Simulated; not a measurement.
# In2Si2O7 (C2/m): the host for defect calculations, part 3 of 3

Aim: the runs on the perfect crystal In2Si2O7 (C2/m) that a defect calculation needs first.

Plane-wave PAW DFT, PBEsol; relaxation of the host's cell and atoms (the session's first sound run).

So far. Step 3 (Dielectric tensors of the host): The principal values of the electronic dielectric tensor are 3.35, 3.50 and 3.70. The principal values of the static dielectric tensor are 8.21, 8.85 and 11.48.

## Step 6: Defect free supercell relaxed from its symmetric sites

This cell, the one that will hold the defects, is built from the relaxed host. Its coarser k-points can move the atoms a little, so it is relaxed from the symmetric sites, as the reference for the test of stability.

This step: plane-wave PAW DFT, PBEsol; relaxation of the defect-free supercell from its symmetric sites.

File pristine.symmetric/input.yaml:

```yaml
crystal:
  lattice:
    - [-1.0404727708, 8.6492347704, 4.608446634]
    - [5.5926357278, 0.0, 4.6144771005]
    - [6.6331084986, 8.6492347704, 0.0060304665]
  atoms:
    - { symbol: In, position: [0.3462063595, 0.6537936405, 0.3462063595] }
    - { symbol: In, position: [0.3462063595, 0.6537936405, 0.8462063595] }
    - { symbol: In, position: [0.8462063595, 0.1537936405, 0.3462063595] }
    - { symbol: In, position: [0.8462063595, 0.1537936405, 0.8462063595] }
    - { symbol: In, position: [0.1537936405, 0.8462063595, 0.1537936405] }
    - { symbol: In, position: [0.1537936405, 0.8462063595, 0.6537936405] }
    - { symbol: In, position: [0.6537936405, 0.3462063595, 0.1537936405] }
    - { symbol: In, position: [0.6537936405, 0.3462063595, 0.6537936405] }
    - { symbol: Si, position: [0.0940406808, 0.3157150207, 0.4059593192] }
    - { symbol: Si, position: [0.0940406808, 0.3157150207, 0.9059593192] }
    - { symbol: Si, position: [0.5940406808, 0.8157150207, 0.4059593192] }
    - { symbol: Si, position: [0.5940406808, 0.8157150207, 0.9059593192] }
    - { symbol: Si, position: [0.4059593192, 0.1842849793, 0.0940406808] }
    - { symbol: Si, position: [0.4059593192, 0.1842849793, 0.5940406808] }
    - { symbol: Si, position: [0.9059593192, 0.6842849793, 0.0940406808] }
    - { symbol: Si, position: [0.9059593192, 0.6842849793, 0.5940406808] }
    - { symbol: O, position: [0.4301460336, 0.3512467389, 0.4130683064] }
    - { symbol: O, position: [0.4301460336, 0.3512467389, 0.9130683064] }
    - { symbol: O, position: [0.9301460336, 0.8512467389, 0.4130683064] }
    - { symbol: O, position: [0.9301460336, 0.8512467389, 0.9130683064] }
    - { symbol: O, position: [0.4130683064, 0.805538921, 0.4301460336] }
    - { symbol: O, position: [0.4130683064, 0.805538921, 0.9301460336] }
    - { symbol: O, position: [0.9130683064, 0.305538921, 0.4301460336] }
    - { symbol: O, position: [0.9130683064, 0.305538921, 0.9301460336] }
    - { symbol: O, position: [0.0698539664, 0.1487532611, 0.0869316936] }
    - { symbol: O, position: [0.0698539664, 0.1487532611, 0.5869316936] }
    - { symbol: O, position: [0.5698539664, 0.6487532611, 0.0869316936] }
    - { symbol: O, position: [0.5698539664, 0.6487532611, 0.5869316936] }
    - { symbol: O, position: [0.0869316936, 0.694461079, 0.0698539664] }
    - { symbol: O, position: [0.0869316936, 0.694461079, 0.5698539664] }
    - { symbol: O, position: [0.5869316936, 0.194461079, 0.0698539664] }
    - { symbol: O, position: [0.5869316936, 0.194461079, 0.5698539664] }
    - { symbol: O, position: [0.25, 0.25, 0.25] }
    - { symbol: O, position: [0.25, 0.25, 0.75] }
    - { symbol: O, position: [0.75, 0.75, 0.25] }
    - { symbol: O, position: [0.75, 0.75, 0.75] }
    - { symbol: O, position: [0.3373103511, 0.9451812357, 0.1626896489] }
    - { symbol: O, position: [0.3373103511, 0.9451812357, 0.6626896489] }
    - { symbol: O, position: [0.8373103511, 0.4451812357, 0.1626896489] }
    - { symbol: O, position: [0.8373103511, 0.4451812357, 0.6626896489] }
    - { symbol: O, position: [0.1626896489, 0.5548187643, 0.3373103511] }
    - { symbol: O, position: [0.1626896489, 0.5548187643, 0.8373103511] }
    - { symbol: O, position: [0.6626896489, 0.0548187643, 0.3373103511] }
    - { symbol: O, position: [0.6626896489, 0.0548187643, 0.8373103511] }
basis:
  ecutwfc: 420
  xc_grid: 2
hamiltonian:
  xc: pbesol
kpoints:
  mp_grid: { grid: [1, 1, 1], shift: [0.25, 0.25, 0.25] }
scf:
  occupations: { method: fermi_dirac, width: 0.01 }
  max_iter: 80
output:
  forces: true
relax:
  f_tol: 0.01
  max_steps: 60
  escape_saddle: false
checkpoint:
  write: "../pristine.symmetric.run"
  compress: false
  write_wavefunctions: false
  write_every: 100000
```

Launch:

```sh
$ dft run input.yaml --threads 8 --pin off --max-ram 13189MiB --backend cpu --events-out ev --progress --plain --runs-dir out
```

Numbers of over 12 decimals in the logs are rounded to 6 here.

Log:

```text
[...]
Crystal: 44 atoms, lattice volume = 528.894 Å³
Basis set: ecut = 420 eV, 10349 PW (Γ), exchange–correlation on 144×100×150 points (8 copies of the dense FFT grid, shifted against one another)
Bands: 196, of which v1, the nominal top of the filled ones, is band 152 counted from 1 (151 counted from 0)
Symmetry: 8 space group operations
k-points: 1
[...]
SCF iter   1: F=—  HF=-64909.181328 eV  |F-HF|=—  |Δ(HF+E_count)|=         —  Δρ=1.41e-2  dr2=8.11e-1  ethr=1.77e-3  ⟨swp⟩=5.0  Hψ=823  notcnv=0  defer=31
[...]
SCF iter   7: F=-64908.944416 eV  HF=-64908.944418 eV  |F-HF|=1.14e-6  |Δ(HF+E_count)|=   9.96e-6  Δρ=2.33e-5  dr2=2.23e-6  ethr=8.22e-10  ⟨swp⟩=4.0  Hψ=588  notcnv=0
SCF 1 converged in 7 iterations: F = -64908.944416 eV  dr2 = 2.23e-6
[...]
relax step   1: F+E_penalty+E_count = -64908.94441647 eV  Δ(F+E_penalty+E_count) = +0.000e0 eV  max|allowed force component| = 1.925e-2 eV/Å  Δτ_max = 0.0000 Å  (7 SCF iters, dr2 threshold 2.50e-6 eV, accepted)
[...]
SCF iter   5: F=-64908.944593 eV  HF=-64908.944593 eV  |F-HF|=1.14e-9  |Δ(HF+E_count)|=   3.38e-9  Δρ=2.92e-6  dr2=3.50e-8  ethr=3.29e-11  ⟨swp⟩=4.0  Hψ=570  notcnv=0
SCF 2 converged in 5 iterations: F = -64908.944593 eV  dr2 = 3.50e-8
relax step   2: F+E_penalty+E_count = -64908.94459268 eV  Δ(F+E_penalty+E_count) = -1.762e-4 eV  max|allowed force component| = 7.619e-3 eV/Å  Δτ_max = 0.0016 Å  (5 SCF iters, accepted)
SCF converged after 5 iterations
Free energy (F): -64908.944593 eV
[...]
Internal energy: -64908.944593 eV  (E = F + TS)
E sigma→0 (E₀):  -64908.944593 eV
Fermi energy:    7.971268 eV
[...]
--- Forces (eV/Å), atoms counted from 1 ---
  atom   1  In     0.00100018     0.00312200     0.00168311
  atom   2  In     0.00100018     0.00312200     0.00168311
  atom   3  In     0.00100018     0.00312200     0.00168311
  atom   4  In     0.00100018     0.00312200     0.00168311
  atom   5  In    -0.00100018    -0.00312200    -0.00168311
  atom   6  In    -0.00100018    -0.00312200    -0.00168311
  atom   7  In    -0.00100018    -0.00312200    -0.00168311
  atom   8  In    -0.00100018    -0.00312200    -0.00168311
  atom   9  Si     0.00505024     0.00489691    -0.00518950
  atom  10  Si     0.00505024     0.00489691    -0.00518950
  atom  11  Si     0.00505024     0.00489691    -0.00518950
  atom  12  Si     0.00505024     0.00489691    -0.00518950
  atom  13  Si    -0.00505024    -0.00489691     0.00518950
  atom  14  Si    -0.00505024    -0.00489691     0.00518950
  atom  15  Si    -0.00505024    -0.00489691     0.00518950
  atom  16  Si    -0.00505024    -0.00489691     0.00518950
  atom  17  O      0.00271487     0.00619463    -0.00761855
  atom  18  O      0.00271487     0.00619463    -0.00761855
  atom  19  O      0.00271487     0.00619463    -0.00761855
  atom  20  O      0.00271487     0.00619463    -0.00761855
  atom  21  O      0.00070500     0.00094972     0.00185861
  atom  22  O      0.00070500     0.00094972     0.00185861
  atom  23  O      0.00070500     0.00094972     0.00185861
  atom  24  O      0.00070500     0.00094972     0.00185861
  atom  25  O     -0.00271487    -0.00619463     0.00761855
  atom  26  O     -0.00271487    -0.00619463     0.00761855
  atom  27  O     -0.00271487    -0.00619463     0.00761855
  atom  28  O     -0.00271487    -0.00619463     0.00761855
  atom  29  O     -0.00070500    -0.00094972    -0.00185861
  atom  30  O     -0.00070500    -0.00094972    -0.00185861
  atom  31  O     -0.00070500    -0.00094972    -0.00185861
  atom  32  O     -0.00070500    -0.00094972    -0.00185861
  atom  33  O      0.00000000     0.00000000     0.00000000
  atom  34  O      0.00000000     0.00000000     0.00000000
  atom  35  O      0.00000000    -0.00000000     0.00000000
  atom  36  O      0.00000000    -0.00000000     0.00000000
  atom  37  O      0.00088197     0.00192655    -0.00097203
  atom  38  O      0.00088197     0.00192655    -0.00097203
  atom  39  O      0.00088197     0.00192655    -0.00097203
  atom  40  O      0.00088197     0.00192655    -0.00097203
  atom  41  O     -0.00088197    -0.00192655     0.00097203
  atom  42  O     -0.00088197    -0.00192655     0.00097203
  atom  43  O     -0.00088197    -0.00192655     0.00097203
  atom  44  O     -0.00088197    -0.00192655     0.00097203
  max |Σ_I F_I| component: 3.90e-18 eV/Å
--- Relaxed structure (2 steps of the walk, 2 accepted, 0 SCFs on fresh bases) ---
  F+E_penalty+E_count = -64908.94459268 eV   max|allowed force component| = 7.619e-3 eV/Å
  atoms:
    - { symbol: In, position: [0.346202, 0.653901, 0.346123] }
    - { symbol: In, position: [0.346202, 0.653901, 0.846123] }
    - { symbol: In, position: [0.846202, 0.153901, 0.346123] }
    - { symbol: In, position: [0.846202, 0.153901, 0.846123] }
    - { symbol: In, position: [0.153798, 0.846099, 0.153877] }
    - { symbol: In, position: [0.153798, 0.846099, 0.653877] }
    - { symbol: In, position: [0.653798, 0.346099, 0.153877] }
    - { symbol: In, position: [0.653798, 0.346099, 0.653877] }
    - { symbol: Si, position: [0.093976, 0.315521, 0.406075] }
    - { symbol: Si, position: [0.093976, 0.315521, 0.906075] }
    - { symbol: Si, position: [0.593976, 0.815521, 0.406075] }
    - { symbol: Si, position: [0.593976, 0.815521, 0.906075] }
    - { symbol: Si, position: [0.406024, 0.184479, 0.093925] }
    - { symbol: Si, position: [0.406024, 0.184479, 0.593925] }
    - { symbol: Si, position: [0.906024, 0.684479, 0.093925] }
    - { symbol: Si, position: [0.906024, 0.684479, 0.593925] }
    - { symbol: O, position: [0.430065, 0.351420, 0.413042] }
    - { symbol: O, position: [0.430065, 0.351420, 0.913042] }
    - { symbol: O, position: [0.930065, 0.851420, 0.413042] }
    - { symbol: O, position: [0.930065, 0.851420, 0.913042] }
    - { symbol: O, position: [0.412988, 0.805334, 0.430284] }
    - { symbol: O, position: [0.412988, 0.805334, 0.930284] }
    - { symbol: O, position: [0.912988, 0.305334, 0.430284] }
    - { symbol: O, position: [0.912988, 0.305334, 0.930284] }
    - { symbol: O, position: [0.069935, 0.148580, 0.086958] }
    - { symbol: O, position: [0.069935, 0.148580, 0.586958] }
    - { symbol: O, position: [0.569935, 0.648580, 0.086958] }
    - { symbol: O, position: [0.569935, 0.648580, 0.586958] }
    - { symbol: O, position: [0.087012, 0.694666, 0.069716] }
    - { symbol: O, position: [0.087012, 0.694666, 0.569716] }
    - { symbol: O, position: [0.587012, 0.194666, 0.069716] }
    - { symbol: O, position: [0.587012, 0.194666, 0.569716] }
    - { symbol: O, position: [0.250000, 0.250000, 0.25] }
    - { symbol: O, position: [0.250000, 0.250000, 0.75] }
    - { symbol: O, position: [0.750000, 0.750000, 0.250000] }
    - { symbol: O, position: [0.750000, 0.750000, 0.750000] }
    - { symbol: O, position: [0.337456, 0.945385, 0.162511] }
    - { symbol: O, position: [0.337456, 0.945385, 0.662511] }
    - { symbol: O, position: [0.837456, 0.445385, 0.162511] }
    - { symbol: O, position: [0.837456, 0.445385, 0.662511] }
    - { symbol: O, position: [0.162544, 0.554615, 0.337489] }
    - { symbol: O, position: [0.162544, 0.554615, 0.837489] }
    - { symbol: O, position: [0.662544, 0.054615, 0.337489] }
    - { symbol: O, position: [0.662544, 0.054615, 0.837489] }
```

Wall time 4.6 s (8 threads of Arm Neoverse N1, shared host); peak memory 0.98 GiB; 29 s of CPU time.

Hardly anything moved in the relaxation; the energy changed by under 0.2 meV an atom.

## Step 7: Defect free supercell relaxed from displaced atoms

This step: plane-wave PAW DFT, PBEsol; relaxation of the defect-free supercell from random displacements, a test of the host's stability.

pristine.rattled/input.yaml, as its differences from pristine.symmetric/input.yaml of step 6:

```diff
@@ -64,6 +64,6 @@
   f_tol: 0.01
-  max_steps: 60
-  escape_saddle: false
+  max_steps: 120
+  random_displacement: { amplitude: 0.08, seed: 7538 }
 checkpoint:
-  write: "../pristine.symmetric.run"
+  write: "../pristine.rattled.run"
   compress: false
```

Log:

```text
[...]
Crystal: 44 atoms, lattice volume = 528.894 Å³
Basis set: ecut = 420 eV, 10349 PW (Γ), exchange–correlation on 144×100×150 points (8 copies of the dense FFT grid, shifted against one another)
Bands: 196, of which v1, the nominal top of the filled ones, is band 152 counted from 1 (151 counted from 0)
Symmetry: 1 space group operations
k-points: 1
[...]
SCF iter   1: F=—  HF=-64905.435098 eV  |F-HF|=—  |Δ(HF+E_count)|=         —  Δρ=1.40e-2  dr2=8.02e-1  ethr=1.77e-3  ⟨swp⟩=6.0  Hψ=852  notcnv=0  defer=9
[...]
SCF iter   8: F=-64905.198502 eV  HF=-64905.198502 eV  |F-HF|=1.51e-7  |Δ(HF+E_count)|=   6.99e-7  Δρ=5.80e-6  dr2=1.73e-7  ethr=8.22e-10  ⟨swp⟩=4.0  Hψ=588  notcnv=0
SCF 1 converged in 8 iterations: F = -64905.198502 eV  dr2 = 1.73e-7
[...]
relax step   1: F+E_penalty+E_count = -64905.19850227 eV  Δ(F+E_penalty+E_count) = +0.000e0 eV  max|allowed force component| = 8.941e0 eV/Å  Δτ_max = 0.0000 Å  (8 SCF iters, dr2 threshold 2.50e-6 eV, accepted)
[...]
relax step   2: F+E_penalty+E_count = -64907.67322115 eV  Δ(F+E_penalty+E_count) = -2.475e0 eV  max|allowed force component| = 4.628e0 eV/Å  Δτ_max = 0.0900 Å  (7 SCF iters, dr2 threshold 1.00e-4 eV, accepted)
relax step   3: F+E_penalty+E_count = -64908.93819706 eV  Δ(F+E_penalty+E_count) = -1.265e0 eV  max|allowed force component| = 8.705e-2 eV/Å  Δτ_max = 0.0907 Å  (7 SCF iters, dr2 threshold 1.00e-4 eV, accepted)
relax step   4: F+E_penalty+E_count = -64908.94453555 eV  Δ(F+E_penalty+E_count) = -6.338e-3 eV  max|allowed force component| = 9.017e-3 eV/Å  Δτ_max = 0.0331 Å  (7 SCF iters, dr2 threshold 4.74e-7 eV, accepted)
[...]
SCF iter   2: F=-64908.944536 eV  HF=-64908.944536 eV  |F-HF|=1.71e-8  |Δ(HF+E_count)|=   8.52e-5  Δρ=1.58e-6  dr2=1.63e-8  ethr=1.33e-11  ⟨swp⟩=4.0  Hψ=560  notcnv=0
SCF 5 converged in 2 iterations: F = -64908.944536 eV  dr2 = 1.63e-8
relax step   5: F+E_penalty+E_count = -64908.94453555 eV  Δ(F+E_penalty+E_count) = -6.599e-9 eV  max|allowed force component| = 9.023e-3 eV/Å  Δτ_max = 0.0000 Å  (2 SCF iters, accepted)
SCF converged after 2 iterations
Free energy (F): -64908.944536 eV
[...]
Internal energy: -64908.944536 eV  (E = F + TS)
E sigma→0 (E₀):  -64908.944536 eV
Fermi energy:    7.971593 eV
[...]
--- Forces (eV/Å), atoms counted from 1 ---
  atom   1  In     0.00144898    -0.00347656     0.00005455
  atom   2  In    -0.00045870    -0.00413908     0.00161776
  atom   3  In    -0.00058208    -0.00442711     0.00041706
  atom   4  In     0.00002129    -0.00453178     0.00024113
  atom   5  In     0.00098462     0.00430621    -0.00110520
  atom   6  In    -0.00012554     0.00374778    -0.00096004
  atom   7  In    -0.00163911     0.00309727    -0.00099640
  atom   8  In    -0.00020014     0.00326015    -0.00102361
  atom   9  Si     0.00057731     0.00588312     0.00053666
  atom  10  Si     0.00024865     0.00605323     0.00080340
  atom  11  Si     0.00016701     0.00637903     0.00024951
  atom  12  Si     0.00008163     0.00701538    -0.00006267
  atom  13  Si     0.00038555    -0.00656774    -0.00020633
  atom  14  Si    -0.00035943    -0.00726520     0.00036543
  atom  15  Si    -0.00085979    -0.00550915    -0.00148230
  atom  16  Si    -0.00019995    -0.00787547    -0.00018214
  atom  17  O      0.00661301     0.00431748    -0.00639828
  atom  18  O      0.00902292     0.00462172    -0.00698759
  atom  19  O      0.00573452     0.00375314    -0.00613649
  atom  20  O      0.00620027     0.00400401    -0.00534945
  atom  21  O      0.00350967     0.00405668    -0.00225443
  atom  22  O      0.00292557     0.00343484    -0.00196634
  atom  23  O      0.00327856     0.00241674    -0.00061160
  atom  24  O      0.00238580     0.00388301    -0.00209252
  atom  25  O     -0.00610171    -0.00406997     0.00621907
  atom  26  O     -0.00496590    -0.00485804     0.00537302
  atom  27  O     -0.00752304    -0.00474437     0.00680334
  atom  28  O     -0.00674819    -0.00485360     0.00722379
  atom  29  O     -0.00302067    -0.00340419     0.00257780
  atom  30  O     -0.00391467    -0.00252731     0.00063113
  atom  31  O     -0.00312845    -0.00414292     0.00173151
  atom  32  O     -0.00380196    -0.00304034     0.00182813
  atom  33  O      0.00004128     0.00354714    -0.00250063
  atom  34  O     -0.00062251     0.00107530     0.00088842
  atom  35  O     -0.00087017     0.00151903     0.00000548
  atom  36  O      0.00026381     0.00118641     0.00257806
  atom  37  O      0.00248605    -0.00037827    -0.00012417
  atom  38  O      0.00105822    -0.00184338    -0.00023876
  atom  39  O      0.00111903    -0.00038034    -0.00041261
  atom  40  O      0.00402957    -0.00012825    -0.00046790
  atom  41  O     -0.00058794     0.00051255     0.00038226
  atom  42  O     -0.00264981    -0.00036034    -0.00028939
  atom  43  O     -0.00261473     0.00078104     0.00060935
  atom  44  O     -0.00161725    -0.00034725     0.00069359
  max |Σ_I F_I| component: 1.94e-5 eV/Å
--- Relaxed structure (5 steps of the walk, 5 accepted, 0 SCFs on fresh bases) ---
  F+E_penalty+E_count = -64908.94453555 eV   max|allowed force component| = 9.023e-3 eV/Å
  atoms:
    - { symbol: In, position: [0.344989, 0.653592, 0.346576] }
    - { symbol: In, position: [0.345004, 0.653513, 0.846618] }
    - { symbol: In, position: [0.844969, 0.153589, 0.346597] }
    - { symbol: In, position: [0.845057, 0.153584, 0.846536] }
    - { symbol: In, position: [0.152571, 0.845944, 0.154213] }
    - { symbol: In, position: [0.152632, 0.845914, 0.654207] }
    - { symbol: In, position: [0.652548, 0.345950, 0.154242] }
    - { symbol: In, position: [0.652645, 0.345922, 0.654170] }
    - { symbol: Si, position: [0.092780, 0.315378, 0.406369] }
    - { symbol: Si, position: [0.092687, 0.315340, 0.906478] }
    - { symbol: Si, position: [0.592716, 0.815380, 0.406442] }
    - { symbol: Si, position: [0.592702, 0.815287, 0.906481] }
    - { symbol: Si, position: [0.404896, 0.184214, 0.094246] }
    - { symbol: Si, position: [0.404812, 0.184152, 0.594378] }
    - { symbol: Si, position: [0.904835, 0.684222, 0.094321] }
    - { symbol: Si, position: [0.904831, 0.684121, 0.594363] }
    - { symbol: O, position: [0.428900, 0.351107, 0.413463] }
    - { symbol: O, position: [0.429068, 0.351071, 0.913265] }
    - { symbol: O, position: [0.928897, 0.851119, 0.413472] }
    - { symbol: O, position: [0.928967, 0.851128, 0.913374] }
    - { symbol: O, position: [0.411787, 0.805324, 0.430524] }
    - { symbol: O, position: [0.411761, 0.805291, 0.930569] }
    - { symbol: O, position: [0.911795, 0.305200, 0.430575] }
    - { symbol: O, position: [0.911757, 0.305339, 0.930553] }
    - { symbol: O, position: [0.068602, 0.148381, 0.087384] }
    - { symbol: O, position: [0.068819, 0.148387, 0.587199] }
    - { symbol: O, position: [0.568606, 0.648398, 0.087410] }
    - { symbol: O, position: [0.568666, 0.648379, 0.587317] }
    - { symbol: O, position: [0.085733, 0.694226, 0.070289] }
    - { symbol: O, position: [0.085746, 0.694319, 0.570250] }
    - { symbol: O, position: [0.585776, 0.194264, 0.070232] }
    - { symbol: O, position: [0.585730, 0.194266, 0.570285] }
    - { symbol: O, position: [0.248793, 0.250153, 0.250049] }
    - { symbol: O, position: [0.248666, 0.249723, 0.750420] }
    - { symbol: O, position: [0.748760, 0.749970, 0.250265] }
    - { symbol: O, position: [0.748570, 0.749394, 0.750560] }
    - { symbol: O, position: [0.336248, 0.945119, 0.162923] }
    - { symbol: O, position: [0.336251, 0.945034, 0.662998] }
    - { symbol: O, position: [0.836192, 0.445129, 0.162978] }
    - { symbol: O, position: [0.836409, 0.445007, 0.662805] }
    - { symbol: O, position: [0.161359, 0.554455, 0.337822] }
    - { symbol: O, position: [0.161341, 0.554395, 0.837890] }
    - { symbol: O, position: [0.661276, 0.054460, 0.337906] }
    - { symbol: O, position: [0.661457, 0.054335, 0.837781] }
```

Wall time 20 s (8 threads); peak memory 1 GiB; 2.3 min of CPU time.

Step by step:

```csv
step,energy less that of the first step (eV),largest force component (eV/Å)
1,0.0000,8.9414
2,-2.4747,4.6278
3,-3.7397,0.0870
4,-3.7460,0.0090
5,-3.7460,0.0090
```

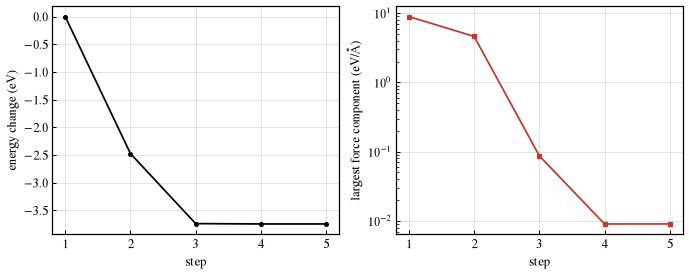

Energy and largest force along the relaxation.

The relaxation ends 85 meV an atom lower than the displaced start, with a largest force component of 0.0090 eV/Å.

## Step 8: What came out

```yaml
primitive_cell_vectors_lengths: 5.450, 5.450, 4.724 Å
electronic_dielectric_constant: principal values (3.35, 3.50, 3.70)
static_dielectric_constant: principal values (8.21, 8.85, 11.48)
gap_on_the_k_mesh_of_the_response_run_pbesol: 2.87 eV
supercell_relaxed_in_its_symmetry_less_the_displaced_and_relaxed_one: 0.000 eV
energy_an_atom_at_one_point_at_less_that_on_the_dense_mesh: 0.002 eV
```

Step 7: The energy fell by 3.746 eV from the randomly displaced start; the atoms end within 0.005 Å of the sites as typed, once the mean shift is taken out. The displaced cell ends within 0.01 eV of the symmetric one relaxed in its symmetry, so no lower structure shows in this supercell. The k-mesh can miss the band edges, so this gap is an upper bound at this level. All at zero temperature.

[Logs are printed without paths, hosts, clocks, repeated set-up lines and the standing remarks that a program may print on its own settings, such as how far it seeks lower states.]

[Hosts, paths, dates, database ids (printed as entryN), source tags and the programs' standing remarks are cut or masked in the printed files.]

[Runs of the host that timed out are not shown.]

[For some hosts the program warned that the k-mesh of the response run may be too coarse for force constants and the static dielectric constant; such warnings are not always shown.]
